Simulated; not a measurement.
# SiO2 (P3_121): Sn_Si, q = +1, part 2 of 2

Aim: the structure, spin and electronic states of Sn_Si in SiO2 (P3_121) with charge +1. The model is a cell of 72 host atoms with 1 Si taken out and 1 Sn put in.

Plane-wave PAW DFT, r2SCAN; relaxation and single points of a defect supercell at fixed charge in a uniform background.

So far: The starting structure; Geometry, r2SCAN.

## (2) Geometry, r2SCAN (continued)

Level of this step: plane-wave PAW DFT, r2SCAN; relaxation of all atoms of a defect supercell at fixed charge in a uniform background; PAW set soft_1.

Relaxation path:

```csv
step,energy less that of the first step (eV),largest force component (eV/Å)
1,0.0000,22.6119
2,-10.4622,6.1826
3,-13.3880,2.1551
4,-13.8892,0.2692
5,-13.9127,0.1069
6,-13.9150,0.0499
7,-13.9152,0.0338
8,-13.9152,0.0358
9,-13.9154,0.0020
10,-13.9154,0.0020
```

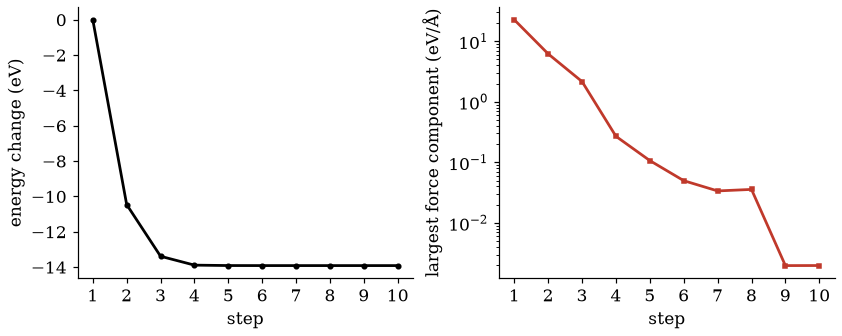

Energy and largest force along the relaxation.

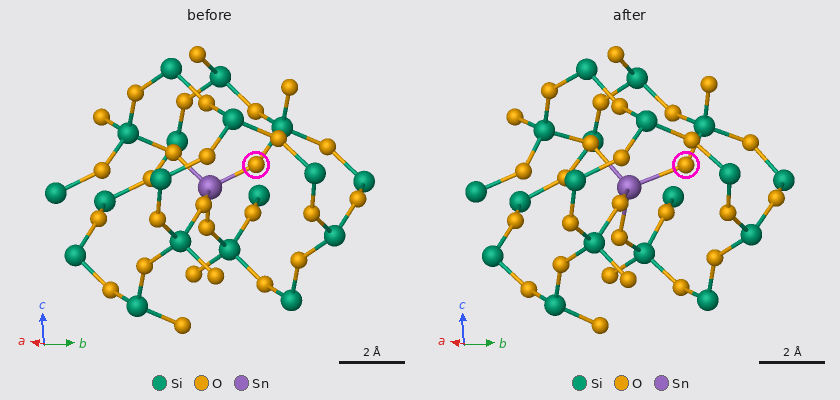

Before and after: the atoms that start within 5 Å of the centre. O14, which moves most, is ringed if it is among them.

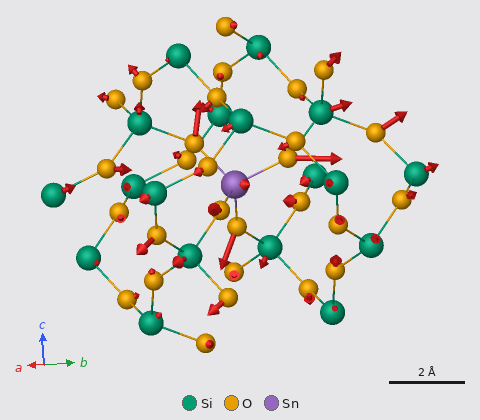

Displacements in the relaxation from the typed sites near the centre, exaggerated, the mean shift taken out; the longest in the cell stands for 0.42 Å.

The atoms that moved most (Å, from the sites as typed, ahead of the random displacement, the mean shift of all atoms taken out):

| atom | dx | dy | dz | length |
| --- | --- | --- | --- | --- |
| O14 | -0.095 | 0.406 | -0.028 | 0.418 |
| O9 | 0.391 | 0.131 | 0.023 | 0.413 |
| O4 | 0.062 | -0.119 | -0.307 | 0.335 |
| O16 | -0.131 | 0.000 | 0.307 | 0.334 |
| O34 | -0.156 | 0.177 | 0.134 | 0.271 |
| O40 | 0.223 | -0.055 | -0.121 | 0.260 |
| Si30 | -0.120 | 0.156 | 0.049 | 0.203 |
| Si38 | 0.192 | -0.026 | -0.047 | 0.199 |

The largest force component ends at 0.0020 eV/Å, within the tolerance of 0.02 eV/Å. The energy fell by 13.92 eV, counted from the randomly displaced start.

Neighbours of Sn10 at the end:

| atom | distance (Å) |
| --- | --- |
| O14 | 1.913 |
| O9 | 1.915 |
| O4 | 1.922 |
| O16 | 1.922 |
| Si2 | 3.188 |
| Si12 | 3.191 |
| Si30 | 3.210 |
| Si38 | 3.212 |

## (3) Single point

The relaxed structure is kept and the sampling changed to a 2×2×2 shifted mesh. This run also reports how far each state near the gap is spread, and the spin density at the nuclei.

The sampling is now a 2×2×2 shifted mesh.

Contents of qp1_M1.point/input.yaml:

```yaml
crystal:
  checkpoint: "../qp1_M1.relax_smeared.run"
  host: checkpoint
total_charge: 1
basis:
  ecutwfc: 500
  xc_grid: 2
hamiltonian:
  xc: r2scan
  pseudopotentials: { kind: paw, paw: { folder: soft_1 } }
kpoints:
  mp_grid: { grid: [2, 2, 2], shift: [0.5, 0.5, 0.5] }
magnetization:
  spin_polarized: true
  initial_magnetization: 1
  spin_locking: { lock_magnetization: hard }
scf:
  occupations: { method: fermi_dirac, width: 0.01 }
  max_iter: 80
output:
  forces: true
  eigenvalues: true
  charged_corrections:
    epsilon: [2.49, 2.49, 2.52]
    static_epsilon: [4.64, 4.64, 4.86]
    defect_position: [0.265514, 0.265514, 0.5]
  eigenstates: { localisation: true }
  populations: true
  efg: {}
checkpoint:
  read: "../qp1_M1.relax_smeared.run"
  write: "../qp1_M1.point.run"
  compress: false
  write_wavefunctions: false
  write_every: 100000
```

Launch:

```
> dft run input.yaml --threads 4 --pin off --max-ram 15073MiB --backend cpu --events-out ev --progress --plain --runs-dir out
```

Numbers of over 12 decimals in the logs are rounded to 6 here.

What it wrote:

```text
[...]
crystal.checkpoint: the structure is that of <dir>, a `relax` run, at its step 10: its result, under r2scan at a charge of 1 e; 72 atoms read, 0 with a starting moment; crystal.structure_sha256 for this input is
Sn: output.efg is read without spin–orbit coupling, which moves field gradients at and beside such atoms by some per cent and up to a factor of two; PAW files take it under magnetization.noncollinear and magnetization.spin_orbit
[...]
Crystal: 72 atoms, lattice volume = 908.797 Å³
Basis set: ecut = 500 eV, 23025 PW (Γ), exchange–correlation on 144×144×160 points (8 copies of the dense FFT grid, shifted against one another)
Bands: 269, of which v1, the nominal top of the filled ones, is band 197 counted from 1 (196 counted from 0)
Symmetry: 1 space group operations
[...]
k-points: 4 of 8 (time reversal used)
[...]
Stability of the state it starts from, as read at its close in the collinear treatment: not read, because the mixer in use, unlike msr1, does not test its closes by its own steps (another_mixer); its run was given moments
Starting moments: Σ|m| = 1 μB on 72 of 72 sites; this step starts from the density that it was given
[...]
SCF iter   1: F=—  HF=-48119.146203 eV  |F-HF|=—  |Δ(HF+E_count)|=         —  Δρ=1.14e-3 (↑4.11e-5 ↓1.14e-3)  dr2=1.58e-2  dr2_τ=2.27e-4  dr2_m=2.70e-3  M=1.000 μB ∫|m|=1.160 μB  β_m=1.20  ethr=4.48e-6  ⟨swp⟩=7.0  Hψ=16559  notcnv=0
[...]
spin=Collinear: Kerker preconditioning applied to the charge; magnetization (m = ρ↑ − ρ↓) channel mixes plain (no charge-response kernel on spin).
SCF iter   2: F=—  HF=-48119.145449 eV  |F-HF|=—  |Δ(HF+E_count)|=   7.54e-4  Δρ=4.40e-4 (↑3.87e-4 ↓4.40e-4)  dr2=1.06e-2  dr2_τ=2.10e-5  dr2_m=3.18e-5  M=1.000 μB ∫|m|=1.156 μB  β_m=1.20  ethr=4.03e-6  ⟨swp⟩=2.4  Hψ=3440  notcnv=0  κ⁻¹=1.0e0(r=1)
[...]
SCF iter  19: F=-48119.145710 eV  HF=-48119.145710 eV  |F-HF|=8.85e-9  |Δ(HF+E_count)|=   9.90e-9  Δρ=7.99e-7 (↑6.68e-7 ↓7.99e-7)  dr2=2.28e-8  dr2_τ=1.94e-10  dr2_m=2.28e-10  M=1.000 μB ∫|m|=1.156 μB  ethr=1.01e-11  ⟨swp⟩=2.4  Hψ=3762  notcnv=0
SCF 1 converged in 19 iterations: F = -48119.145710 eV  dr2 = 2.28e-8
[...]
this state was not tested for a lower state beside it, because the mixer in use, unlike msr1, does not test its closes by its own steps (another_mixer; see scf.mixing.algorithm and scf.lower_state_search)
SCF converged after 19 iterations
Magnetization: 1.0000 μB (197.0000 up, 196.0000 down)
Absolute magnetization: 1.1562 μB (∫|ρ↑−ρ↓|, with the PAW one-centre terms)
[...]
Per-site moments (μB) at R_I (Å): [(-0.000522836, 0.666124), (-0.00047642, 0.662678), (-0.000542411, 0.663680), [... 69 left out ...]
Free energy (F): -48119.145710 eV
[...]
Internal energy: -48119.133301 eV  (E = F + TS)
E sigma→0 (E₀):  -48119.139505 eV
Entropy (-TS):   -0.012409 eV (-0.172 meV/atom)
Fermi energy:    2.193749 (↑ 4.907255, ↓ 2.193703) eV
[...]
--- Forces (eV/Å), atoms counted from 1 ---
  atom   1  Si     0.02470924    -0.01119102    -0.03487977
  atom   2  Si    -0.01719261     0.00034665    -0.00011519
  [... 1 atom left out ...]
  atom   4  O      0.00094960    -0.00050658     0.00281039
  [... 4 atoms left out ...]
  atom   9  O     -0.01305149    -0.01018516    -0.00030393
  atom  10  Sn     0.03415373     0.00187040    -0.01777494
  [... 1 atom left out ...]
  atom  12  Si     0.00229839    -0.03774142     0.02950869
  [... 1 atom left out ...]
  atom  14  O     -0.00084094     0.00643990     0.00146541
  [... 1 atom left out ...]
  atom  16  O     -0.01645602     0.01077074    -0.00131918
  [... 13 atoms left out ...]
  atom  30  Si    -0.01363871    -0.03496134     0.01366404
  [... 1 atom left out ...]
  atom  32  O      0.00927491     0.00101524    -0.00072946
  [... 5 atoms left out ...]
  atom  38  Si     0.00255588     0.01370138     0.00791679
  [... 34 atoms left out ...]
  max |Σ_I F_I| component: 2.63e-4 eV/Å
--- PAW observables at the nuclei: V_zz in 10²¹ V/m², potentials from the cell's mean, atoms counted from 1 ---
  [... 2 lines on atoms farther from the defect left out ...]
  atom   2  Si V_zz =    -0.868151   η = 0.3546   by run symmetry: allowed
            electrostatic potential = -1354.579516 V   contact ρ = 12845.560196 e/Å³   contact ρ_s (e/Å³): all electrons -0.026291, valence -0.025700
  [... 2 lines on atoms farther from the defect left out ...]
  atom   4  O  V_zz =    +9.248299   η = 0.5510   by run symmetry: allowed
[...]
atom   9  O  V_zz =    +9.246358   η = 0.3873   by run symmetry: allowed
[...]
atom  10  Sn V_zz =    -2.549343   η = 0.1542   by run symmetry: allowed
[...]
atom  12  Si V_zz =    -0.870027   η = 0.3366   by run symmetry: allowed
[...]
atom  14  O  V_zz =    +9.306304   η = 0.4030   by run symmetry: allowed
[...]
atom  16  O  V_zz =    +9.233207   η = 0.5328   by run symmetry: allowed
[...]
atom  30  Si V_zz =    -0.877879   η = 0.9535   by run symmetry: allowed
[...]
atom  32  O  V_zz =    +8.498943   η = 0.2453   by run symmetry: allowed
[...]
atom  38  Si V_zz =    -0.872059   η = 0.8967   by run symmetry: allowed
[...]
F Makov-Payne    = n/a  (the rows are of the electrons' constant alone; dft place-levels tells what screens the charge)
[...]
--- Band table (eV; the first three rows and the last of 8) ---
[...]
[... further k-points left out ...]
--- Löwdin populations: 72 sites ---
  site symbol       q [e]    m [muB]
     0     Si      2.1881    -0.0040
     1     Si      2.2151    -0.0034
  [... 1 atom left out ...]
     3      O      6.8139     0.0193
  [... 4 atoms left out ...]
     8      O      6.8112     0.0326
     9     Sn     11.9996    -0.0042
  [... 1 atom left out ...]
    11     Si      2.2151    -0.0035
  [... 1 atom left out ...]
    13      O      6.8129     0.0291
  [... 1 atom left out ...]
    15      O      6.8139     0.0202
  [... 13 atoms left out ...]
    29     Si      2.2140    -0.0043
  [... 1 atom left out ...]
    31      O      6.7809     0.0188
  [... 5 atoms left out ...]
    37     Si      2.2136    -0.0048
  [... 34 atoms left out ...]
  spilling = 0.013045 (of n_electrons = 393.000000)
```

Run time: 7.3 min. Hardware: 4 threads of Arm Neoverse V1, shared host; peak memory 6.4 GiB; 27 min of CPU time.

Under r2SCAN at a 2×2×2 shifted mesh the largest force component on this structure is 0.09 eV/Å.

States next to the filling edge at the first k-point, on the run's own zero (eigenstates.tsv). The participation number counts the atoms that a state is spread over, of 72; bands count from 0.

```
spin  band  energy (eV)  occupation  participation  largest share on  share
down   190        2.030        1.00           30.8                O9   0.09
down   191        2.084        1.00           34.6               O25   0.06
down   192        2.103        1.00           36.9               O70   0.06
down   193        2.143        0.99           42.5               O41   0.04
down   194        2.154        0.98           37.5               O36   0.06
down   195        2.177        0.85           38.7               O14   0.05
down   196        2.208        0.19           40.0               O63   0.04
down   197        7.739        0.00            5.7              Sn10   0.34
down   198        9.830        0.00           64.0               O67   0.02
down   199       10.335        0.00           54.1              Sn10   0.04
down   200       10.457        0.00           49.7                O5   0.04
  up   191        2.018        1.00           36.5               O31   0.05
  up   192        2.033        1.00           34.8               O70   0.06
  up   193        2.083        1.00           40.4               O14   0.06
  up   194        2.099        1.00           40.6               O45   0.04
  up   195        2.108        1.00           43.8               O16   0.04
  up   196        2.128        1.00           42.0               O72   0.04
  up   197        7.722        0.00            5.7              Sn10   0.34
  up   198        9.818        0.00           64.0               O67   0.02
  up   199       10.320        0.00           54.2              Sn10   0.04
  up   200       10.443        0.00           49.7                O5   0.04
  up   201       10.777        0.00           51.9               O67   0.04
```

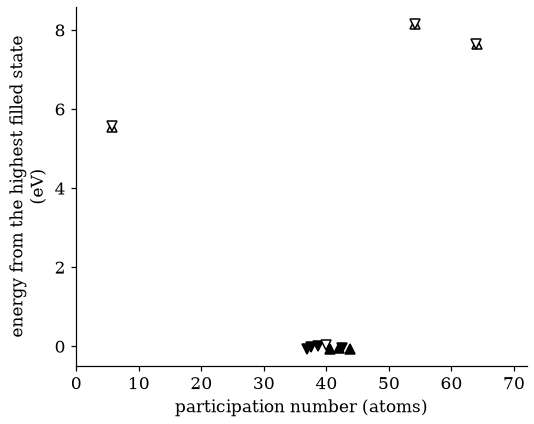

States next to the filling edge at the first k-point: energy against spread. Filled marks are occupied, open marks empty; triangles up and down are the spins.

Löwdin populations of the atoms near the centre, and their excess over far atoms of the same element, which can also hold differences between inequivalent host sites (the log counts sites from 0):

```
atom  distance from the centre (Å)  electrons  excess
Sn10                          0.13     12.000       -
 O16                          1.85      6.814   0.038
  O4                          1.85      6.814   0.038
  O9                          1.99      6.811   0.036
 O14                          1.99      6.813   0.037
Si12                          3.12      2.215   0.025
 Si2                          3.13      2.215   0.024
Si38                          3.25      2.214   0.023
```

The atoms' spheres hold 0.83 of the 1 μB, none over 0.03 μB.

Contact couplings A = (2/3) μ0 ge μB gN μN ρs / (2S h), for each element's most abundant magnetic isotope:

| atom | isotope | distance from the centre (Å) | contact spin density (e/Å³) | A (MHz) |
| --- | --- | --- | --- | --- |
| Sn10 | 119Sn | 0.13 | -0.295 | 73.2 |
| Si37 | 29Si | 7.28 | -0.0408 | 5.4 |
| Si38 | 29Si | 3.25 | -0.0368 | 4.8 |
| Si19 | 29Si | 7.27 | -0.0367 | 4.8 |
| Si47 | 29Si | 4.38 | -0.0352 | 4.6 |
| Si20 | 29Si | 4.86 | -0.0339 | 4.5 |
| Si30 | 29Si | 3.25 | -0.0336 | 4.4 |
| Si11 | 29Si | 4.33 | -0.0319 | 4.2 |
| Si3 | 29Si | 4.33 | -0.0319 | 4.2 |
| Si21 | 29Si | 4.38 | -0.0317 | 4.2 |

## (4) Results

```json
{
 "charge": "+1",
 "total moment": "1.00 μB, locked in the input",
 "energy gained in the first finished relaxation of this state as set up": "13.92 eV, from the randomly displaced start",
 "largest displacement from the ideal sites": "0.42 Å",
 "neighbours of Sn10": "O 1.91, O 1.91, O 1.92, O 1.92, Si 3.19, Si 3.19, Si 3.21, Si 3.21 Å",
 "move of Sn10 off its site": "0.12 Å",
 "states at the filling edge": "filled in part"
}
```

At charge +1 the cell relaxes by 13.92 eV from its start (a figure that depends in part on that start) in its first finished relaxation; after the last one (r2SCAN) atoms stand up to 0.42 Å from the ideal sites. The energy fell by 13.915 eV from the randomly displaced start; against the sites as typed, O14 ends farthest off, by 0.42 Å, once the mean shift is taken out. Under r2SCAN at a 2×2×2 shifted mesh, some levels at the filling edge are filled in part, under a smearing of 0.01 eV. Under r2SCAN the spin or a carrier reads as spread out; as far as it is, those hyperfine couplings shrink as the cell grows and aren't those of a centre alone. Fixed occupations did not converge here, and a width of 0.01 eV did. Limits: r2SCAN makes the gap too small and tends to spread out bound carriers; spin–orbit coupling, which can matter with heavy atoms, is left out.

[Logs are printed without paths, hosts, clocks, repeated set-up lines and the standing remarks that a program may print on its own settings, such as how far it seeks lower states.]

[Hosts, paths, dates, database ids (printed as entryN), source tags and the programs' standing remarks are cut or masked in the printed files.]

[A defect's name tells the site on which it was built; relaxed atoms can leave that site.]

[For some hosts the program warned that the k-mesh of the response run may be too coarse for force constants and the static dielectric constant; such warnings are not shown here.]
